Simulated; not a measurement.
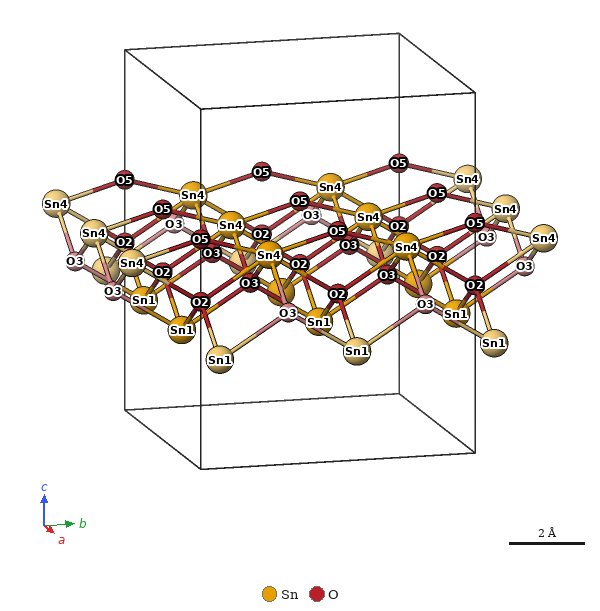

Figure 1. The starting structure (ball-and-stick view of the 2 × 2 repeat of the cell, with the vacuum cut short, seen slightly off an axis; neighbours outside the cell are drawn fainter; atoms are numbered from 1 in the order of the input). An atom can appear more than once, as a periodic image.

Sn2O3: geometry relaxation (part 1 of 3)

The run: geometry relaxation of Sn2O3 (slab, 5 atoms in the cell). Method and program: DFT PBE+D3(BJ), scalar-relativistic, plane waves, PAW, PAW set soft_1, spin-polarised.

The structure derives from an entry of the Crystallography Open Database. The input holds or restrains some coordinates. Forces given for the steps count only the free coordinates. Figures and captions count atoms from 1; the log counts them from 0 in places.

The input:
```yaml
crystal:
  lattice:
    - [3.8201707215, 0.0, 0.0]
    - [0.0, 3.8201707215, 0.0]
    - [0.0, 0.0, 17.8630363687]
  atoms:
    - { symbol: Sn, position: [0.5, 0.0, 0.2239260962] }
    - { symbol: O, position: [0.0, 0.0, 0.2900692848] }
    - { symbol: O, position: [0.5, 0.5, 0.2900692848] }
    - { symbol: Sn, position: [0.0, 0.5, 0.3562124735] }
    - { symbol: O, position: [0.0, 1.0, 0.3865426089], spin: 2.0 }
basis:
  ecutwfc: 420
kpoints:
  mp_grid: { grid: [7, 7, 1] }
hamiltonian:
  xc: pbe
  pseudopotentials: { kind: paw, paw: { folder: soft_1 } }
  dispersion: d3bj
scf:
  occupations: { method: gaussian, width: 0.05 }
output:
  forces: true
  eigenvalues: true
  populations: true
magnetization:
  spin_polarized: true
relax:
  adjacent_minimum: "off"
  f_tol: 0.025
  max_steps: 16
  constraints: [{ sites: [0, 1, 2, 3] }, { sites: [4], fix: xy }]
efield:
  axis: 3
  dipole_correction: true
  ramp_width: 0.04
```

Machine: 1 thread of AMD EPYC 7571, 32 GiB of memory available, shared host.

Launched with:
```bash
dft run input.yaml --threads 1 --pin off --max-ram 3072MiB --backend cpu --events-out ev --progress --plain --runs-dir out
```

The program's output:
```
Engine: dft, x86_64-unknown-linux-gnu
Pseudopotentials: kind: paw
Pseudopotential: Sn, paw, valence charge 14, recommended cutoff 420 eV (normal), [file]
Pseudopotential: O, paw, valence charge 6, recommended cutoff 420 eV (normal), [file]
Functional definition: PBE
  parameter kappa = 0.804
  parameter beta = 0.06672455060314922
  exchange = pbe_x(kappa = kappa, mu = beta*pi^2/3)
  correlation = pbe_c(beta = beta)
Crystal: 5 atoms, lattice volume = 260.688 Å³
Basis set: ecut = 420 eV, 5099 PW (Γ), exchange–correlation on 54×54×240 points (8 copies of the dense FFT grid, shifted against one another)
Bands: 29, of which v1, the nominal top of the filled ones, is band 23 counted from 1 (22 counted from 0)
Symmetry: 4 space group operations
k-points: 16 of 49
Non-local potential: Sn, projectors of the file, l = 0: 2, l = 1: 2, l = 2: 2, l = 3: 1
Non-local potential: O, projectors of the file, l = 0: 2, l = 1: 2, l = 2: 1
PAW form: soft (Blöchl's): semilocal exchange-correlation on the pseudo side does not see the compensation charge
PAW one-centre angular grid: Sn, 590 points (default); XC on 64 Gauss nodes
PAW one-centre angular grid: O, 110 points (default); XC on 64 Gauss nodes
Initial density: superposition of atomic densities (neutral atoms: chi_scale 0, normalization atom)
Starting moments: Σ|m| = 2 μB on 1 of 5 sites
Initial wavefunctions: pseudopotential atomic-orbital guess
Functional: x = pbe(κ = 0.804, μ = 0.2195149727645171), c = pbe(β = 0.06672455060314922)
SCF iter   1: F=—  HF=-13750.779292 eV  |F-HF|=—  |Δ(HF+E_count)|=         —  Δρ=6.12e-2 (↑3.91e-2 ↓6.12e-2)  dr2=2.17e1  dr2_m=2.10e0  M=0.589 μB ∫|m|=0.739 μB  β_m=0.30  ethr=3.10e-3  p=0.000 e·Å  D=2.72e-6 V/Å  ΔV_dip=-0.00 eV  dr2_dipole=1.22e-1  V_vac-E_F(+/−)=6.80/6.80 eV  ⟨swp⟩=8.5  Hψ=4998  notcnv=0
efield: sawtooth ramp at fractional position 0.7852 (placed from the atoms, in the widest stretch of the axis that holds none; the zero of the levels goes with the place), width 0.0400; the density the first Hamiltonian is built on has a dipole p = 0.000 e·Å; the dipole correction subtracts the counter field D = 2.72e-6 V/Å, which shifts the + side's vacuum level by -0.00 eV against the − side's; the planar-averaged density in the ramp window peaks in size at 1.7e-6 e/Å³
preconditioner: auto → Resta (q_TF=auto, 2.043 Å⁻¹)  ε∞=1.7  [insulator: Δε(μ)=0.089 eV  Ē_g=18.073 eV  σ=0.050 eV  W_gap=0.59  n_scr=38 (ndim 8)  ℏωp=15.6 eV  f_vac=0.641  D(μ)=1.90/eV (n_scr^D=6)  ε∞_Penn≈1.7  vacuum switching on, ρ_ref=2.4e-2 e/Å³]
spin=Collinear: Resta preconditioning applied to the charge; magnetization (m = ρ↑ − ρ↓) channel mixes plain (no charge-response kernel on spin).
SCF iter   2: F=—  HF=-13746.596876 eV  |F-HF|=—  |Δ(HF+E_count)|=    4.18e0  Δρ=2.20e-2 (↑2.16e-2 ↓2.20e-2)  dr2=1.18e0  dr2_m=7.88e-1  M=0.855 μB ∫|m|=0.937 μB  β_m=0.30  ethr=3.10e-3  p=-0.113 e·Å  D=-7.85e-2 V/Å  ΔV_dip=1.40 eV  dr2_dipole=8.23e-2  V_vac-E_F(+/−)=4.85/3.44 eV  ⟨swp⟩=3.6  Hψ=2471  notcnv=0  defer=47  κ⁻¹=1.0e0(r=1)
SCF iter   3: F=—  HF=-13746.610334 eV  |F-HF|=—  |Δ(HF+E_count)|=   1.35e-2  Δρ=1.79e-2 (↑1.46e-2 ↓1.79e-2)  dr2=4.10e-1  dr2_m=4.94e-1  M=0.857 μB ∫|m|=0.919 μB  β_m=0.30  ethr=2.57e-3  p=-0.024 e·Å  D=-1.64e-2 V/Å  ΔV_dip=0.29 eV  dr2_dipole=1.02e-2  V_vac-E_F(+/−)=4.49/4.20 eV  ⟨swp⟩=2.3  Hψ=1383  notcnv=0  defer=48  κ⁻¹=4.4e-2(r=2)
SCF iter   4: F=—  HF=-13746.668855 eV  |F-HF|=—  |Δ(HF+E_count)|=   5.85e-2  Δρ=1.21e-2 (↑1.19e-2 ↓1.21e-2)  dr2=1.53e-1  dr2_m=2.74e-1  M=0.857 μB ∫|m|=0.909 μB  β_m=0.30  ethr=8.92e-4  p=-0.049 e·Å  D=-3.41e-2 V/Å  ΔV_dip=0.61 eV  dr2_dipole=3.96e-4  V_vac-E_F(+/−)=4.50/3.89 eV  ⟨swp⟩=2.4  Hψ=1126  notcnv=0  defer=48  κ⁻¹=3.1e-3(r=3)
SCF iter   5: F=—  HF=-13746.710164 eV  |F-HF|=—  |Δ(HF+E_count)|=   4.13e-2  Δρ=8.46e-3 (↑8.46e-3 ↓8.22e-3)  dr2=1.42e-2  dr2_m=1.60e-1  M=0.857 μB ∫|m|=0.903 μB  β_m=0.30  ethr=3.33e-4  p=-0.041 e·Å  D=-2.85e-2 V/Å  ΔV_dip=0.51 eV  dr2_dipole=8.05e-5  V_vac-E_F(+/−)=4.36/3.85 eV  ⟨swp⟩=2.8  Hψ=1766  notcnv=0  defer=48  κ⁻¹=7.7e-4(r=4)
SCF iter   6: F=—  HF=-13746.744058 eV  |F-HF|=—  |Δ(HF+E_count)|=   3.39e-2  Δρ=6.39e-3 (↑6.39e-3 ↓6.31e-3)  dr2=3.06e-3  dr2_m=9.52e-2  M=0.857 μB ∫|m|=0.898 μB  β_m=1.20  ethr=3.08e-5  p=-0.044 e·Å  D=-3.06e-2 V/Å  ΔV_dip=0.55 eV  dr2_dipole=4.78e-7  V_vac-E_F(+/−)=4.37/3.83 eV  ⟨swp⟩=2.0  Hψ=1303  notcnv=0  defer=48
Mixer restart at iter 6: flushing history
spin-set hold released at iteration 6 (site moments contracting): the magnetisation degrees of freedom join the quasi-Newton model from the next iteration; the mixer history was flushed
SCF iter   7: F=—  HF=-13746.775924 eV  |F-HF|=—  |Δ(HF+E_count)|=   3.19e-2  Δρ=8.44e-4 (↑6.11e-4 ↓8.44e-4)  dr2=3.35e-3  dr2_m=5.48e-4  M=0.856 μB ∫|m|=0.894 μB  β_m=1.20  ethr=6.66e-6  p=-0.044 e·Å  D=-3.07e-2 V/Å  ΔV_dip=0.55 eV  dr2_dipole=2.94e-4  V_vac-E_F(+/−)=4.39/3.84 eV  ⟨swp⟩=3.0  Hψ=2075  notcnv=0  defer=46  κ⁻¹=1.0e0(r=1)
density mixer auto → broyden: no gap read (density of states about μ 0.46 of a free-electron gas's, 38 screened modes)
SCF iter   8: F=—  HF=-13746.782742 eV  |F-HF|=—  |Δ(HF+E_count)|=   6.82e-3  Δρ=4.73e-4 (↑4.73e-4 ↓3.40e-4)  dr2=1.05e-3  dr2_m=5.91e-5  M=0.857 μB ∫|m|=0.893 μB  β_m=1.20  ethr=6.66e-6  p=-0.050 e·Å  D=-3.44e-2 V/Å  ΔV_dip=0.61 eV  dr2_dipole=6.32e-5  V_vac-E_F(+/−)=4.41/3.79 eV  ⟨swp⟩=2.0  Hψ=1317  notcnv=0  defer=46  κ⁻¹=4.8e-2(r=2)
SCF iter   9: F=—  HF=-13746.786486 eV  |F-HF|=—  |Δ(HF+E_count)|=   3.74e-3  Δρ=3.07e-4 (↑3.07e-4 ↓2.93e-4)  dr2=5.14e-4  dr2_m=4.70e-5  M=0.857 μB ∫|m|=0.893 μB  β_m=1.20  ethr=2.29e-6  p=-0.048 e·Å  D=-3.30e-2 V/Å  ΔV_dip=0.59 eV  dr2_dipole=6.29e-6  V_vac-E_F(+/−)=4.40/3.81 eV  ⟨swp⟩=2.0  Hψ=1222  notcnv=0  defer=46  κ⁻¹=1.7e-3(r=3)
SCF iter  10: F=—  HF=-13746.791768 eV  |F-HF|=—  |Δ(HF+E_count)|=   5.28e-3  Δρ=1.08e-4 (↑9.17e-5 ↓1.08e-4)  dr2=7.30e-5  dr2_m=3.51e-6  M=0.857 μB ∫|m|=0.891 μB  β_m=1.20  ethr=1.12e-6  p=-0.049 e·Å  D=-3.38e-2 V/Å  ΔV_dip=0.60 eV  dr2_dipole=2.58e-8  V_vac-E_F(+/−)=4.41/3.81 eV  ⟨swp⟩=2.7  Hψ=1734  notcnv=0  defer=46  κ⁻¹=5.6e-4(r=4)
SCF iter  11: F=—  HF=-13746.792567 eV  |F-HF|=—  |Δ(HF+E_count)|=   7.98e-4  Δρ=4.86e-5 (↑3.74e-5 ↓4.86e-5)  dr2=1.22e-5  dr2_m=4.16e-7  M=0.857 μB ∫|m|=0.890 μB  β_m=1.20  ethr=3.40e-8  p=-0.049 e·Å  D=-3.38e-2 V/Å  ΔV_dip=0.60 eV  dr2_dipole=2.76e-9  V_vac-E_F(+/−)=4.42/3.81 eV  ⟨swp⟩=13.3  Hψ=5978  notcnv=0  κ⁻¹=1.2e-4(r=5)
SCF iter  12: F=-13746.792599 eV  HF=-13746.792600 eV  |F-HF|=1.13e-6  |Δ(HF+E_count)|=   3.30e-5  Δρ=2.05e-5 (↑2.05e-5 ↓1.98e-5)  dr2=2.21e-6  dr2_m=3.80e-8  M=0.857 μB ∫|m|=0.890 μB  ethr=2.65e-8  p=-0.049 e·Å  D=-3.39e-2 V/Å  ΔV_dip=0.61 eV  dr2_dipole=4.84e-10  V_vac-E_F(+/−)=4.42/3.81 eV  ⟨swp⟩=7.3  Hψ=3941  notcnv=0
SCF 1 converged in 12 iterations: F = -13746.792599 eV  dr2 = 2.21e-6
  greatest PAW one-centre occupation: 0.994 electrons in one spin orbital (limit 2), on the Sn atom at site 3 (counted from 0), in its partial waves of l = 2
relax step   1: F+E_penalty+E_count = -13746.79259854 eV  Δ(F+E_penalty+E_count) = +0.000e0 eV  max|allowed force component| = 7.085e0 eV/Å  Δτ_max = 0.0000 Å  (12 SCF iters, dr2 threshold 1.56e-5 eV, accepted)
Initial density: handed on by an earlier stage of this run
Starting moments: Σ|m| = 2 μB on 1 of 5 sites; this step starts from the density that it was given
Initial wavefunctions: those handed on with the density
iter 1 solved again at ethr=6.32e-4 eV; its pass at ethr=3.10e-3 eV (dr2=2.91e-1 eV) is discarded
SCF iter   1: F=—  HF=-13747.662296 eV  |F-HF|=—  |Δ(HF+E_count)|=         —  Δρ=1.63e-2 (↑1.03e-2 ↓1.63e-2)  dr2=3.09e-1  dr2_m=3.79e-1  M=0.683 μB ∫|m|=0.760 μB  β_m=1.20  ethr=6.32e-4  p=-0.049 e·Å  D=-3.39e-2 V/Å  ΔV_dip=0.61 eV  dr2_dipole=3.86e-2  V_vac-E_F(+/−)=4.96/4.36 eV  ⟨swp⟩=1.2  Hψ=3556  notcnv=0  defer=32
efield: sawtooth ramp at fractional position 0.7852 (handed on by an earlier solve), width 0.0400; the density the first Hamiltonian is built on has a dipole p = -0.049 e·Å; the dipole correction subtracts the counter field D = -3.39e-2 V/Å, which shifts the + side's vacuum level by +0.61 eV against the − side's; the planar-averaged density in the ramp window peaks in size at 2.1e-6 e/Å³
preconditioner: auto → Resta (q_TF=auto, 2.043 Å⁻¹)  ε∞=1.8  [insulator: Δε(μ)=0.071 eV  Ē_g=17.379 eV  σ=0.050 eV  W_gap=0.62  n_scr=38 (ndim 8)  ℏωp=15.6 eV  f_vac=0.654  D(μ)=1.14/eV (n_scr^D=4)  ε∞_Penn≈1.8  vacuum switching on, ρ_ref=2.2e-2 e/Å³]
spin=Collinear: Resta preconditioning applied to the charge; magnetization (m = ρ↑ − ρ↓) channel mixes plain (no charge-response kernel on spin).
SCF iter   2: F=—  HF=-13747.903577 eV  |F-HF|=—  |Δ(HF+E_count)|=   2.41e-1  Δρ=4.29e-3 (↑3.50e-3 ↓4.29e-3)  dr2=1.00e-1  dr2_m=5.52e-3  M=0.694 μB ∫|m|=0.763 μB  β_m=1.20  ethr=6.32e-4  p=-0.110 e·Å  D=-7.64e-2 V/Å  ΔV_dip=1.37 eV  dr2_dipole=3.76e-3  V_vac-E_F(+/−)=5.18/3.81 eV  ⟨swp⟩=2.9  Hψ=1573  notcnv=0  defer=32  κ⁻¹=1.0e0(r=1)
density mixer auto → broyden: gapped, with many states about μ (density of states about μ 0.46 of a free-electron gas's, 38 screened modes)
SCF iter   3: F=—  HF=-13747.891372 eV  |F-HF|=—  |Δ(HF+E_count)|=   1.22e-2  Δρ=2.16e-3 (↑2.16e-3 ↓2.06e-3)  dr2=2.54e-2  dr2_m=9.39e-5  M=0.694 μB ∫|m|=0.761 μB  β_m=1.20  ethr=2.18e-4  p=-0.095 e·Å  D=-6.59e-2 V/Å  ΔV_dip=1.18 eV  dr2_dipole=7.52e-4  V_vac-E_F(+/−)=5.18/4.00 eV  ⟨swp⟩=2.2  Hψ=1352  notcnv=0  defer=46  κ⁻¹=4.3e-2(r=2)
SCF iter   4: F=—  HF=-13747.885619 eV  |F-HF|=—  |Δ(HF+E_count)|=   5.75e-3  Δρ=1.15e-3 (↑1.12e-3 ↓1.15e-3)  dr2=6.08e-3  dr2_m=3.82e-5  M=0.696 μB ∫|m|=0.762 μB  β_m=1.20  ethr=5.52e-5  p=-0.105 e·Å  D=-7.28e-2 V/Å  ΔV_dip=1.30 eV  dr2_dipole=1.57e-7  V_vac-E_F(+/−)=5.26/3.96 eV  ⟨swp⟩=2.0  Hψ=1164  notcnv=0  defer=46  κ⁻¹=8.2e-3(r=3)
SCF iter   5: F=—  HF=-13747.884924 eV  |F-HF|=—  |Δ(HF+E_count)|=   6.94e-4  Δρ=4.06e-4 (↑4.06e-4 ↓3.99e-4)  dr2=5.18e-4  dr2_m=2.05e-6  M=0.698 μB ∫|m|=0.762 μB  β_m=1.20  ethr=1.32e-5  p=-0.108 e·Å  D=-7.47e-2 V/Å  ΔV_dip=1.33 eV  dr2_dipole=3.13e-7  V_vac-E_F(+/−)=5.30/3.96 eV  ⟨swp⟩=2.0  Hψ=1272  notcnv=0  defer=46  κ⁻¹=3.9e-4(r=4)
SCF iter   6: F=—  HF=-13747.885040 eV  |F-HF|=—  |Δ(HF+E_count)|=   1.16e-4  Δρ=2.12e-4 (↑2.07e-4 ↓2.12e-4)  dr2=1.43e-4  dr2_m=1.25e-6  M=0.698 μB ∫|m|=0.761 μB  β_m=1.20  ethr=1.13e-6  p=-0.108 e·Å  D=-7.48e-2 V/Å  ΔV_dip=1.34 eV  dr2_dipole=3.67e-7  V_vac-E_F(+/−)=5.30/3.96 eV  ⟨swp⟩=2.3  Hψ=1266  notcnv=0  defer=46  κ⁻¹=1.3e-4(r=5)
SCF iter   7: F=-13747.885093 eV  HF=-13747.885092 eV  |F-HF|=9.83e-7  |Δ(HF+E_count)|=   5.23e-5  Δρ=4.62e-5 (↑4.62e-5 ↓4.58e-5)  dr2=9.88e-6  dr2_m=5.53e-8  M=0.698 μB ∫|m|=0.760 μB  ethr=2.17e-7  p=-0.107 e·Å  D=-7.46e-2 V/Å  ΔV_dip=1.33 eV  dr2_dipole=2.20e-7  V_vac-E_F(+/−)=5.29/3.96 eV  ⟨swp⟩=11.3  Hψ=4730  notcnv=0
SCF 2 converged in 7 iterations: F = -13747.885093 eV  dr2 = 9.88e-6
relax step   2: F+E_penalty+E_count = -13747.88509336 eV  Δ(F+E_penalty+E_count) = -1.092e0 eV  max|allowed force component| = 4.191e0 eV/Å  Δτ_max = 0.1935 Å  (7 SCF iters, dr2 threshold 1.00e-4 eV, accepted)
[... from here on the SCF iterations and repeated set-up lines of each step are left out, up to the last step ...]
SCF 3 converged in 10 iterations: F = -13748.496827 eV  dr2 = 7.89e-7
relax step   3: F+E_penalty+E_count = -13748.49682686 eV  Δ(F+E_penalty+E_count) = -6.117e-1 eV  max|allowed force component| = 2.288e0 eV/Å  Δτ_max = 0.1950 Å  (10 SCF iters, dr2 threshold 1.00e-4 eV, accepted)
SCF 4 converged in 9 iterations: F = -13748.824308 eV  dr2 = 1.75e-6
relax step   4: F+E_penalty+E_count = -13748.82430774 eV  Δ(F+E_penalty+E_count) = -3.275e-1 eV  max|allowed force component| = 8.064e-1 eV/Å  Δτ_max = 0.2000 Å  (9 SCF iters, dr2 threshold 1.00e-4 eV, accepted)
SCF 5 converged in 13 iterations: F = -13748.852776 eV  dr2 = 3.70e-9
relax step   5: F+E_penalty+E_count = -13748.85277608 eV  Δ(F+E_penalty+E_count) = -2.847e-2 eV  max|allowed force component| = 4.125e-1 eV/Å  Δτ_max = 0.1321 Å  (13 SCF iters, dr2 threshold 8.08e-5 eV, accepted)
SCF 6 converged in 11 iterations: F = -13748.860781 eV  dr2 = 8.35e-9
relax step   6: F+E_penalty+E_count = -13748.86078122 eV  Δ(F+E_penalty+E_count) = -8.005e-3 eV  max|allowed force component| = 7.594e-2 eV/Å  Δτ_max = 0.0487 Å  (11 SCF iters, dr2 threshold 2.11e-5 eV, accepted)
```

The PBE+D3(BJ) relaxation behind this (5 atoms in its input) took 8 min of wall time on one thread of AMD EPYC 7571. The machine was shared with other jobs. The program was a development build.
